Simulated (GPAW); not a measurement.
# Dielectric function and optical constants of BaO

Wanted: where BaO starts to absorb, how strongly, and its refractive index. The cell comes from an older database entry, whose edges can differ from later determinations, mostly by under a per cent.

Method: DFT, LDA, plane-wave PAW (GPAW data sets), scalar-relativistic, RPA, optical limit, in GPAW 26.7.0.

The database entry behind the starting cell differs from later determinations by our own check (about 0.7 % short), so it need not match the best structure at ambient conditions.

### Step 1. Starting point

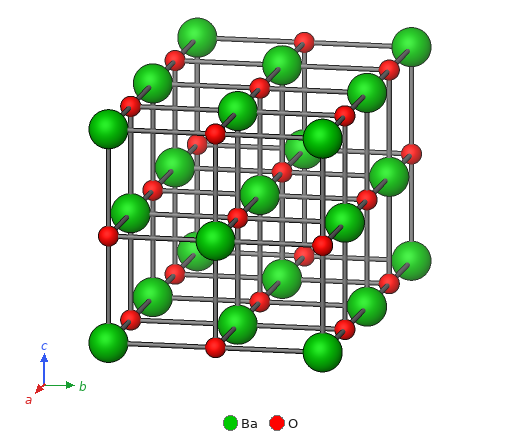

The cell as given, slightly off an axis (barium green, oxygen red). 2×1×1 cells are drawn. This picture shows the conventional cell, with its axes. Some periodic images of atoms are drawn too.

### Step 2. Ground state

First the ground state: is it a metal or has it a gap?

This step: DFT, LDA, plane-wave PAW (GPAW data sets), scalar-relativistic, ground state (GPAW 26.7.0).

Input file gs.py:

```python
from ase import Atoms
from ase.dft.bandgap import bandgap
from gpaw import GPAW, PW, FermiDirac

atoms = Atoms(['Ba', 'O'],
              cell=[[0.000000000000, 2.750000000000, 2.750000000000],
                    [2.750000000000, 0.000000000000, 2.750000000000],
                    [2.750000000000, 2.750000000000, 0.000000000000]],
              scaled_positions=[[0.000000000000, 0.000000000000, 0.000000000000],
                                [0.500000000000, 0.500000000000, 0.500000000000]],
              pbc=[True, True, True])
atoms.calc = GPAW(mode=PW(500), xc='LDA', kpts={'size': (7, 7, 7), 'gamma': True},
                  occupations=FermiDirac(0.05), maxiter=150, txt='gs.txt')
print('energy (eV)', atoms.get_potential_energy())
print('Fermi level (eV)', atoms.calc.get_fermi_level())
print('valence electrons', atoms.calc.get_number_of_electrons())
print('gap (eV)', bandgap(atoms.calc, output=None)[0])
print('direct gap (eV)', bandgap(atoms.calc, direct=True, output=None)[0])
atoms.calc.write('gs.gpw')
```

The run is started by

```sh
$ OMP_NUM_THREADS=1 python gs.py
```

Numbers of over 12 decimals in the logs are rounded to 6 here.

Log:

```text
__  _  _
 | _ |_)|_||  |
 |__||  | ||/\| - 26.7.0

Versions:
  Python: 3.12.14
  ASE:    3.29.0
  Numpy:  2.5.5
  Scipy:  1.18.1
  Libxc:  7.0.0

Input parameters:
  mode=PW(ecut=500.0),
  kpts=MonkhorstPack(size=(7, 7, 7), gamma=True),
  maxiter=150,
  occupations=Occupations(name='fermi-dirac', width=0.05, fixmagmom=False),
  xc=XC(name='LDA')

Diagonalizing LCAO Hamiltonian
Converting LCAO to pw mode

                O

       Ba

Atoms  # Å, Bohr magnetons
|   | symbol |        x |        y |        z |    initial magnetic moments |
| 0 |     Ba | 0.000000 | 0.000000 | 0.000000 | ( 0.0000,  0.0000,  0.0000) |
| 1 |      O | 2.750000 | 2.750000 | 2.750000 | ( 0.0000,  0.0000,  0.0000) |

Unit cell  # Å
| periodic |        x |        y |        z |  lengths |    angles |
|      yes | 0.000000 | 2.750000 | 2.750000 | 3.889087 | 60.000000 |
|      yes | 2.750000 | 0.000000 | 2.750000 | 3.889087 | 60.000000 |
|      yes | 2.750000 | 2.750000 | 0.000000 | 3.889087 | 60.000000 |

Number of symmetries: 48
Symmetry operations  # r_c * U_cc + t_c -> r_c
|    | kind |            matrix            |
|  0 |  σ   |  1, 0, 0,  1, 0,-1,  1,-1, 0 |
|  1 |  C2  |  1, 0, 0,  1,-1, 0,  1, 0,-1 |
|  2 |  E   |  1, 0, 0,  0, 1, 0,  0, 0, 1 |
|  3 |  σ   |  1, 0, 0,  0, 0, 1,  0, 1, 0 |
|  4 |  C4  |  1, 0,-1,  1, 0, 0,  1,-1, 0 |
|  5 |  S6  |  1, 0,-1,  1,-1, 0,  1, 0, 0 |
|  6 |  σ   |  1, 0,-1,  0, 1,-1,  0, 0,-1 |
|  7 |  C3  |  1, 0,-1,  0, 0,-1,  0, 1,-1 |
|  8 |  S6  |  1,-1, 0,  1, 0, 0,  1, 0,-1 |
|  9 |  C4  |  1,-1, 0,  1, 0,-1,  1, 0, 0 |
| 10 |  C3  |  1,-1, 0,  0,-1, 1,  0,-1, 0 |
| 11 |  σ   |  1,-1, 0,  0,-1, 0,  0,-1, 1 |
| 12 |  σ   |  0, 1, 0,  1, 0, 0,  0, 0, 1 |
| 13 |  C4  |  0, 1, 0,  0, 1,-1, -1, 1, 0 |
| 14 |  C3  |  0, 1, 0,  0, 0, 1,  1, 0, 0 |
| 15 |  S6  |  0, 1, 0, -1, 1, 0,  0, 1,-1 |
| 16 |  C2  |  0, 1,-1,  1, 0,-1,  0, 0,-1 |
| 17 |  σ   |  0, 1,-1,  0, 1, 0, -1, 1, 0 |
| 18 |  S4  |  0, 1,-1,  0, 0,-1,  1, 0,-1 |
| 19 |  C4  |  0, 1,-1, -1, 1, 0,  0, 1, 0 |
| 20 |  C3  |  0, 0, 1,  1, 0, 0,  0, 1, 0 |
| 21 |  σ   |  0, 0, 1,  0, 1, 0,  1, 0, 0 |
| 22 |  S6  |  0, 0, 1,  0,-1, 1, -1, 0, 1 |
| 23 |  C4  |  0, 0, 1, -1, 0, 1,  0,-1, 1 |
| 24 |  S4  |  0, 0,-1,  1, 0,-1,  0, 1,-1 |
| 25 |  C3  |  0, 0,-1,  0, 1,-1,  1, 0,-1 |
| 26 |  C2  |  0, 0,-1,  0,-1, 0, -1, 0, 0 |
| 27 |  S6  |  0, 0,-1, -1, 0, 0,  0,-1, 0 |
| 28 |  S4  |  0,-1, 1,  1,-1, 0,  0,-1, 0 |
| 29 |  C4  |  0,-1, 1,  0, 0, 1, -1, 0, 1 |
| 30 |  C2  |  0,-1, 1,  0,-1, 0,  1,-1, 0 |
| 31 |  σ   |  0,-1, 1, -1, 0, 1,  0, 0, 1 |
| 32 |  C3  |  0,-1, 0,  1,-1, 0,  0,-1, 1 |
| 33 |  S6  |  0,-1, 0,  0, 0,-1, -1, 0, 0 |
| 34 |  S4  |  0,-1, 0,  0,-1, 1,  1,-1, 0 |
| 35 |  C2  |  0,-1, 0, -1, 0, 0,  0, 0,-1 |
| 36 |  C2  | -1, 1, 0,  0, 1, 0,  0, 1,-1 |
| 37 |  S6  | -1, 1, 0,  0, 1,-1,  0, 1, 0 |
| 38 |  S4  | -1, 1, 0, -1, 0, 1, -1, 0, 0 |
| 39 |  C3  | -1, 1, 0, -1, 0, 0, -1, 0, 1 |
| 40 |  S6  | -1, 0, 1,  0, 0, 1,  0,-1, 1 |
| 41 |  C2  | -1, 0, 1,  0,-1, 1,  0, 0, 1 |
| 42 |  C3  | -1, 0, 1, -1, 1, 0, -1, 0, 0 |
| 43 |  S4  | -1, 0, 1, -1, 0, 0, -1, 1, 0 |
| 44 |  C2  | -1, 0, 0,  0, 0,-1,  0,-1, 0 |
| 45 |  i   | -1, 0, 0,  0,-1, 0,  0, 0,-1 |
| 46 |  σ   | -1, 0, 0, -1, 1, 0, -1, 0, 1 |
| 47 |  C2  | -1, 0, 0, -1, 0, 1, -1, 1, 0 |

BZ-sampling:
  Number of BZ points: 343
  Number of IBZ points: 20

  Monkhorst-Pack size: [7, 7, 7]
  Monkhorst-Pack shift: [0, 0, 0]

K-points  # in reciprocal-cell coordinates
|     |                                coordinates |     weight |
|   0 | (  0.00000000,   0.00000000,   0.00000000) | 0.00291545 |
|   1 | (  0.14285714,   0.14285714,   0.00000000) | 0.01749271 |
|   2 | (  0.14285714,   0.14285714,   0.14285714) | 0.02332362 |
|   3 | (  0.28571429,   0.14285714,   0.14285714) | 0.03498542 |
|   4 | (  0.28571429,   0.28571429,   0.00000000) | 0.01749271 |
|   5 | (  0.28571429,   0.28571429,   0.14285714) | 0.06997085 |
|   6 | (  0.28571429,   0.28571429,   0.28571429) | 0.02332362 |
|   7 | (  0.42857143,  -0.28571429,  -0.28571429) | 0.03498542 |
|   8 | (  0.42857143,   0.28571429,  -0.42857143) | 0.13994169 |
|   9 | (  0.42857143,   0.28571429,  -0.28571429) | 0.06997085 |
| ... |                                            |            |
|  19 | (  0.42857143,   0.42857143,   0.42857143) | 0.02332362 |

Plane wave coefficients: 1067
Cutoff: 500.0 eV

Spin-components: 1 (collinear spins)
Bands:           9
Projectors:      11
Spin-degeneracy: 2
Datatype:        complex128

Parallelization:
  kpt:    1
  domain: 1
  band:   1

Density:
  Valence electrons: 16.0
  Components: 1
  Grid points: [21 21 21]
  Charge: 0.0  # |e|

Potential:
  Grid points: [21 21 21]

species:
  Ba:
    name:    Barium
    id:
    Z:       56.0
    valence: 10
    core:    46
    charge:  0.0  # [|e|]
    compensation charges:
      type: gauss
      rc: 0.37  # [Å]
      lmax: 2
    cutoffs:
      filter: 2.06  # [Å]
      core: 2.33  # [Å]
    projectors
    | kind |    occ | energy [eV] | rcut [Å] |
    |   5s |  2.000 |     -33.774 |    1.164 |
    |   6s |  2.000 |      -3.346 |    1.164 |
    |   5p |  6.000 |     -18.813 |    1.164 |
    |    p |        |       0.000 |    1.164 |
    |    d |        |       0.000 |    1.164 |
    |    d |        |      27.211 |    1.164 |

    Using partial waves for Ba as LCAO basis

  O:
    name:    Oxygen
    id:
    Z:       8.0
    valence: 6
    core:    2
    charge:  0.0  # [|e|]
    compensation charges:
      type: gauss
      rc: 0.21  # [Å]
      lmax: 2
    cutoffs:
      filter: 1.17  # [Å]
      core: 0.83  # [Å]
    projectors
    | kind |    occ | energy [eV] | rcut [Å] |
    |   2s |  2.000 |     -23.752 |    0.688 |
    |   2p |  4.000 |      -9.195 |    0.598 |
    |    s |        |       3.459 |    0.688 |
    |    p |        |      18.016 |    0.598 |
    |    d |        |       0.000 |    0.619 |

    Using partial waves for O as LCAO basis

Reference energy: -223135.681621  # eV

eigensolver:
  PPCG
  Converge bands: occupied
  niter=2

density mixing:
  MSR1-Mixer
  Pratt-step length: 0.05
  Maximum mixing coefficient: 0.75
  Old densities: 10
  SVD Regularization: 0.005
  Good broyden scale: 1.0
  Trust region scale: 1.0
  Backstep threshold: 4.0
  History deletion threshold: 6.0
  Fourier metric: weight=20.0, sigma=0.015

occupation numbers:
  Fermi-Dirac:
    width: 0.0500  # eV

poisson solver:
  ecut: 4000.0  # eV

xc functional:
  name: None

convergence criteria:
- Maximum [total energy] change in last 3 cyles: 0.0005 eV / valence electron
- Maximum integral of absolute [dens]ity change: 0.0001 electrons / valence electron
- Maximum integral of absolute [eigenst]ate change: 4e-08 eV^2 / valence electron
maximum number of iterations: 150

SCF iterations
|iter     |      energy | eigst |  dens |
|iter:   1||  -14.663945 | +0.17 |       |
|iter:   2||  -14.143656 | -1.43 | -0.90 |
|iter:   3||  -12.974403 | -0.67 | -0.96 |
|iter:   4||  -12.926920 | -1.65 | -1.38 |
|iter:   5||  -12.914161 | -2.89 | -1.66 |
|iter:   6||  -12.914571 | -3.81 | -2.43 |
|iter:   7||  -12.914600c| -4.62 | -2.97 |
|iter:   8||  -12.914609c| -5.32 | -3.62 |
|iter:   9||  -12.914611c| -5.89 | -4.57c|
|iter:  10||  -12.914611c| -6.53 | -4.76c|
|iter:  11||  -12.914611c| -7.64c| -5.20c|

Converged in 11 steps
SCF loop duration: 3.845 s (0.350 s/step)
Energy contributions relative to reference atoms: (reference = -223135.681621)

Energy contributions:
  Kinetic:          10.687516
  Coulomb:          -7.987593
  Zero:             -0.022253
  External:          0.000000
  Xc:              -15.592281
  Entropy:          -0.000000
  Spinorbit:         0.000000
  ----------------------------
  Free energy:     -12.914611
  Extrapolated:    -12.914611

dipole moment: (-33.197663, -33.197663, -33.197663)  # |e|*Ang

Fermi level: 7.924
Eigenvalues  # (at kpt = [0.000, 0.000, 0.000])
| band index |      eig [eV] | occ [0-2] |
|          0 |       -18.815 |     2.000 |
|          1 |        -7.823 |     2.000 |
|          2 |        -3.249 |     2.000 |
|          3 |        -3.249 |     2.000 |
|          4 |        -3.249 |     2.000 |
|          5 |         6.544 |     2.000 |
|          6 |         6.544 |     2.000 |
|          7 |         6.544 |     2.000 |
|          8 |        10.397 |     0.000 |

Gap: 1.931 eV
Transition (v -> c):
  (s=0, k=15, n=7, [0.43, 0.43, -0.14]) -> (s=0, k=16, n=8, [0.43, 0.43, 0.00])
Direct/indirect transitions are different
Direct gap: 2.100 eV
Transition at: (s=0, k=16, n=7, [0.43, 0.43, 0.00])

--- standard output ---
energy (eV) -12.914611
Fermi level (eV) 7.924184
valence electrons 16.0
gap (eV) 1.931130
direct gap (eV) 2.100477
```

It took 5 s on 1 thread of Arm Neoverse V2, shared host; peak memory 0.13 GiB.

Read-outs, printed or worked out from the files:

| Property | Result |
| --- | --- |
| energy | -12.91 eV |
| Fermi energy | 7.924 eV |
| gap on the k-mesh | 1.931 eV |
| direct gap on the mesh | 2.100 eV |
| electrons | 16 |

There is a gap, 1.93 eV on this mesh (points off the mesh can give less), so no carriers' term is needed.

### Step 3. Bands for the response

The response needs many more empty bands than the density does.

This step: DFT, LDA, plane-wave PAW (GPAW data sets), scalar-relativistic, bands at fixed density (GPAW 26.7.0).

Input file nscf.py:

```python
from ase.dft.bandgap import bandgap
from gpaw import GPAW, FermiDirac

calc = GPAW('gs.gpw').fixed_density(kpts={'size': (16, 16, 16), 'gamma': True}, nbands=36, convergence={'bands': 30},
                                    occupations=FermiDirac(0.001), txt='nscf.txt')
print('gap (eV)', bandgap(calc, output=None)[0])
print('direct gap (eV)', bandgap(calc, direct=True, output=None)[0])
print('top band over the Fermi level (eV)', min(calc.get_eigenvalues(kpt=k)[29] for k in range(len(calc.get_ibz_k_points()))) - calc.get_fermi_level())
calc.write('full.gpw', mode='all')
```

The run is started by

```sh
$ OMP_NUM_THREADS=1 python nscf.py
```

Log:

```text
Diagonalizing LCAO Hamiltonian
Converting LCAO to pw mode
convergence criteria:
- Maximum integral of absolute [eigenst]ate change: 4e-08 eV^2 / valence electron
maximum number of iterations: 150

SCF iterations
|iter     |      energy | eigst |  dens |
|iter:   1||             | +3.43 |       |
|iter:   2||             | +1.92 |       |
|iter:   3||             | +0.21 |       |
|iter:   4||             | -0.94 |       |
|iter:   5||             | -2.23 |       |
|iter:   6||             | -3.25 |       |
|iter:   7||             | -4.26 |       |
|iter:   8||             | -5.23 |       |
|iter:   9||             | -6.25 |       |
|iter:  10||             | -6.90 |       |
|iter:  11||             | -7.57c|       |
SCF steps: 11
  __  _  _
 | _ |_)|_||  |
 |__||  | ||/\| - 26.7.0

Versions:
  Python: 3.12.14
  ASE:    3.29.0
  Numpy:  2.5.5
  Scipy:  1.18.1
  Libxc:  7.0.0

Input parameters:
  mode=PW(ecut=500.0),
  convergence={'bands': 30},
  gpts=array([21, 21, 21]),
  kpts=MonkhorstPack(size=(16, 16, 16), gamma=True),
  maxiter=150,
  nbands=36,
  occupations=Occupations(name='fermi-dirac', width=0.001, fixmagmom=False),
  parallel={},
  xc=XC(name='LDA')

--- standard output ---
gap (eV) 1.777239
direct gap (eV) 1.777239
top band over the Fermi level (eV) 27.065359
```

It took 1.7 min on 1 thread; peak memory 0.26 GiB.

Read-outs, printed or worked out from the files:

* gap on the k-mesh: 1.777 eV
* direct gap on the mesh: 1.777 eV

(Continued in part 2 of 2.)

[Machine, clock and banner lines and Python warnings are left out of the logs.]

[Logs are printed without paths, hosts, clocks, repeated set-up lines and the standing remarks that a program may print on its own settings, such as how far it seeks lower states.]

[Hosts, paths, dates, database ids (printed as entryN), source tags and the programs' standing remarks are cut or masked in the printed files.]
